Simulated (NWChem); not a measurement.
# A workflow on BH (SMILES [BH])

We compute a geometry optimisation (BHLYP-D3(0)/6-31+G*), then vibrational wavenumbers, then the energy (MP2/6-31+G*) of BH. 

Program for the calculation: NWChem 7.3.0.

**Experimental background.**

From Huber and Herzberg, Constants of Diatomic Molecules, for the gas: bond length 1.2324 Å; harmonic wavenumber 2366.9 cm⁻¹.

The runs below are set against these values where they give the same quantity.

**1. The structure to begin with**

BH has 2 atoms, charge 0, and is taken as a singlet. SMILES: `[BH]`. Geometry: the measured bond length. The run starts from this shape.

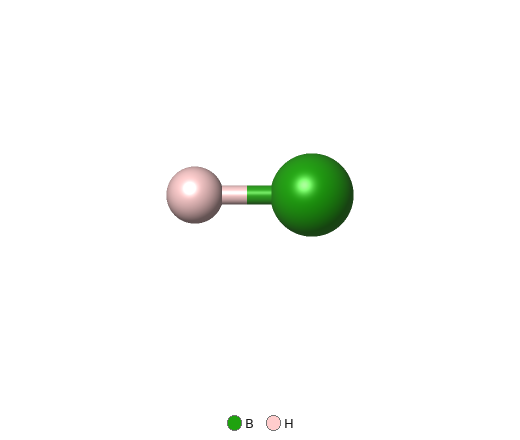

Viewed from a chosen angle; boron green, hydrogen pink.

**2. A structure relaxation at BHLYP-D3(0)/6-31+G(d) (spherical functions) (run 1)**

bh.nw

```
start bh
title "BH"
memory stack 880 mb heap 220 mb global 1100 mb
charge 0

geometry units atomic noautoz
   B    0.00000000   0.00000000   0.00000000
   H    0.00000000   0.00000000   2.32889848
end

basis "ao basis" spherical
   * library 6-31+G*
end

dft
   xc bhlyp
   disp vdw 3
   grid medium
   convergence energy 1e-06
   mulliken
   print low
end

driver
   tight
   maxiter 50
end

task dft optimize
```

Command:

```
$ nwchem bh.nw > bh.out
```

What it wrote:

```text
[...]
 Group name             C4v
[...]
 d= 0,ls=0.0,diis     1    -25.2615214567 -2.74D+01  1.76D-02  5.45D-02     0.1
[...]
         Total DFT energy =      -25.276433686535
[...]
@    0     -25.27643369  0.0D+00  0.00336  0.00194  0.00000  0.00000      0.3
[...]
         Total DFT energy =      -25.276457997693
[...]
@    1     -25.27646086 -2.7D-05  0.00004  0.00002  0.00469  0.00813      0.5
[...]
         Total DFT energy =      -25.276460864724
[...]
         Total DFT energy =    -25.276460864724
[...]
@    2     -25.27646086 -6.4D-09  0.00000  0.00000  0.00006  0.00010      0.6
[...]
 d= 0,ls=0.0,diis     2    -25.2764608648 -1.04D-12  4.91D-08  3.02D-13     0.6
         Total DFT energy =      -25.276460864786
      One electron energy =      -37.261437247353
           Coulomb energy =       14.114157952021
    Exchange-Corr. energy =       -4.291028979455
 Nuclear repulsion energy =        2.161848378887
    Dispersion correction =       -0.000000968886
[...]
      Total Density - Mulliken Population Analysis
     ---------------------------------------------
    Atom       Charge   Shell Charges
 -----------   ------   -------------------------------------------------------
    1 B    5     4.96   2.00  0.74  0.75  1.04  0.25  0.09  0.06  0.02
    2 H    1     1.04   0.53  0.51
[...]
         Total DFT energy =    -25.276460864786
                         DFT ENERGY GRADIENTS
    atom               coordinates                        gradient
                 x          y          z           x          y          z
   1 B       0.000000   0.000000  -0.380118    0.000000   0.000000   0.000000
   2 H       0.000000   0.000000   1.932717    0.000000   0.000000  -0.000000
[...]
@    3     -25.27646086 -6.2D-11  0.00000  0.00000  0.00000  0.00000      0.7
[...]
      Optimization converged
[...]
@    3     -25.27646086 -6.2D-11  0.00000  0.00000  0.00000  0.00000      0.7
[...]
```

Wall time 1.2 s (1 thread of Intel Xeon at 2.60GHz (Ice Lake), shared host); peak memory 0.11 GiB.

Steps, from the record of the run:

```tsv
step	energy from the first frame kept (eV)
0	0.0000
1	-0.0007
2	-0.0007
3	-0.0007
```

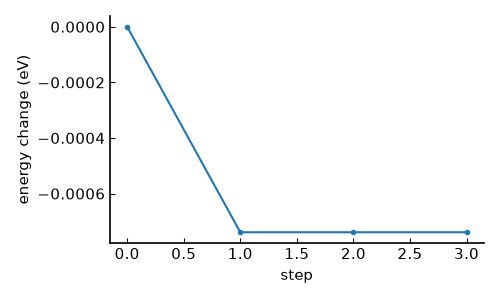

Energy along the run.

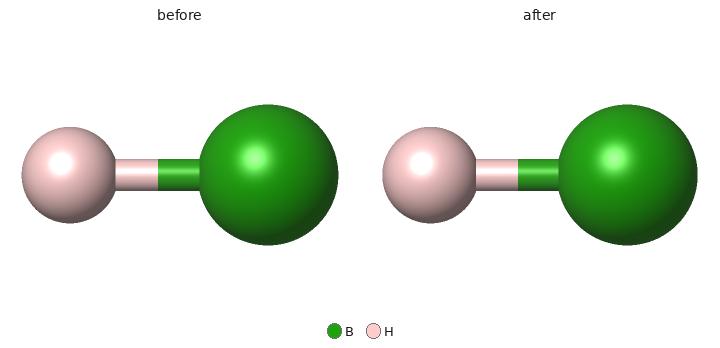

Before and after, at one scale.

After the run. Bond lengths: B1–H2 1.224 Å.

**3. The harmonic vibrations at BHLYP-D3(0)/6-31+G(d) (spherical functions) (run 2)**

bh2.nw

```
restart bh
title "BH"
memory stack 880 mb heap 220 mb global 1100 mb

dft
 xc bhlyp
 disp vdw 3
 grid medium
 convergence energy 1e-06
 mulliken
 noprint "final vectors analysis"
end

freq
 temp 2 298.15 800
end

task dft frequencies
```

Command:

```
$ nwchem bh2.nw > bh2.out
```

What it wrote:

```text
[...]
 d= 0,ls=0.0,diis     1    -25.2764609234 -2.74D+01  1.03D-07  4.99D-13     0.1
 d= 0,ls=0.0,diis     2    -25.2764609234 -5.68D-14  8.38D-09  1.91D-14     0.2
         Total DFT energy =      -25.276460923399
      One electron energy =      -37.261437478049
           Coulomb energy =       14.114158205659
    Exchange-Corr. energy =       -4.291029061010
 Nuclear repulsion energy =        2.161848378887
    Dispersion correction =       -0.000000968886
[...]
      Total Density - Mulliken Population Analysis
     ---------------------------------------------
    Atom       Charge   Shell Charges
 -----------   ------   -------------------------------------------------------
    1 B    5     4.96   2.00  0.74  0.75  1.04  0.25  0.09  0.06  0.02
    2 H    1     1.04   0.53  0.51
[...]
 Zero-Point correction to Energy  =    3.535 kcal/mol  (  0.005633 au)
 Thermal correction to Energy     =    7.591 kcal/mol  (  0.012097 au)
 Thermal correction to Enthalpy   =    9.180 kcal/mol  (  0.014630 au)
 Total Entropy                    =   47.991 cal/mol-K
   - Translational                =   38.289 cal/mol-K (mol. weight =  12.0171)
   - Rotational                   =    9.575 cal/mol-K (symmetry #  =        1)
   - Vibrational                  =    0.128 cal/mol-K
 Cv (constant volume heat capacity) =    5.436 cal/mol-K
   - Translational                  =    2.979 cal/mol-K
   - Rotational                     =    1.986 cal/mol-K
   - Vibrational                    =    0.471 cal/mol-K
[...]
 Normal Eigenvalue ||           Projected Infra Red Intensities
  Mode   [cm**-1]  || [atomic units] [(debye/angs)**2] [(KM/mol)] [arbitrary]
 ------ ---------- || -------------- ----------------- ---------- -----------
    1       -0.000 ||    0.000000           0.000         0.000       0.000
    2        0.000 ||    0.007609           0.176         7.418       0.740
    3        0.000 ||    0.007609           0.176         7.418       0.740
    4        0.000 ||    0.083123           1.918        81.032       8.088
    5        0.000 ||    0.083123           1.918        81.032       8.088
    6     2473.915 ||    0.435172          10.040       424.227      42.343
 ----------------------------------------------------------------------------
[...]
```

Run time: 2.2 s. Hardware: 1 thread of Intel Xeon at 2.60GHz (Ice Lake), shared host; peak memory 0.11 GiB.

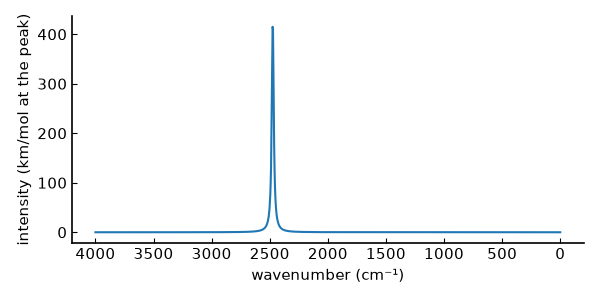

Harmonic infrared spectrum, unscaled, lines broadened by 10 cm⁻¹.

**4. The energy at MP2/6-31+G(d) (spherical functions) (run 3)**

bh.xyz

```xyz
2
borane(1)
B      0.000000     0.000000    -0.201150
H      0.000000     0.000000     1.022750
```

bh.nw

```
START bh
TITLE "borane(1)"
memory stack 880 mb heap 220 mb global 1100 mb
charge 0

GEOMETRY noautoz
  load format xyz bh.xyz
END

BASIS spherical
  * library 6-31+G*
END

SCF
  thresh 1e-06
END

MP2
  freeze core 1
END

TASK mp2 energy
```

Command:

```
$ nwchem bh.nw > bh.out
```

What it wrote:

```text
[...]
 Group name             C4v
[...]
  functions       =    20
[...]
  wavefunction    = RHF
[...]
         Total SCF energy =    -25.122534770331
      One-electron energy =    -37.218312731812
      Two-electron energy =      9.933929571090
 Nuclear repulsion energy =      2.161848390390
        Time for solution =      0.1s
[...]
          Total MP2 energy           -25.175887370200
[...]
```

Wall time 0.77 s (1 thread of Intel Xeon at 2.60GHz (Ice Lake), shared host); peak memory 0.099 GiB.

**5. Summary of results**

| quantity | value |
| --- | --- |
| run 1, BHLYP-D3(0)/6-31+G*: total energy at the end | -25.27646 Eh |
| run 1, BHLYP-D3(0)/6-31+G*: bond length | 1.224 Å |
| run 1, BHLYP-D3(0)/6-31+G*: dispersion energy | 0.00 kJ/mol |
| run 2, BHLYP-D3(0)/6-31+G*: harmonic wavenumber | 2474 cm⁻¹ |
| run 2, BHLYP-D3(0)/6-31+G*: zero-point energy | 14.8 kJ/mol |
| run 2, BHLYP-D3(0)/6-31+G*: ideal-gas entropy at 298.15 K (symmetry number 1 as used) | 41.0 cal/(mol K) |
| run 3, MP2/6-31+G*: total energy | -25.17589 Eh |
| run 3, MP2/6-31+G*: HOMO energy (Hartree–Fock orbitals) | -9.40 eV |
| run 3, MP2/6-31+G*: LUMO energy (Hartree–Fock orbitals) | 0.85 eV |
| run 3, MP2/6-31+G*: HOMO–LUMO gap (Hartree–Fock orbitals) | 10.25 eV |
| run 3, MP2/6-31+G*: correlation energy (1 core orbital frozen) | -53.4 mEh |

**Reading.** The optimisation (run 1, BHLYP-D3(0)/6-31+G*) took 4 steps and changed the energy by -0.001 eV. The one mode (run 2, BHLYP-D3(0)/6-31+G*) is real, so the shape is a minimum at this level. At BHLYP-D3(0)/6-31+G*: The measured harmonic wavenumber is 2367 cm⁻¹ (Huber and Herzberg, Constants of Diatomic Molecules); the computed value is 107 cm⁻¹ (5 %) too high.
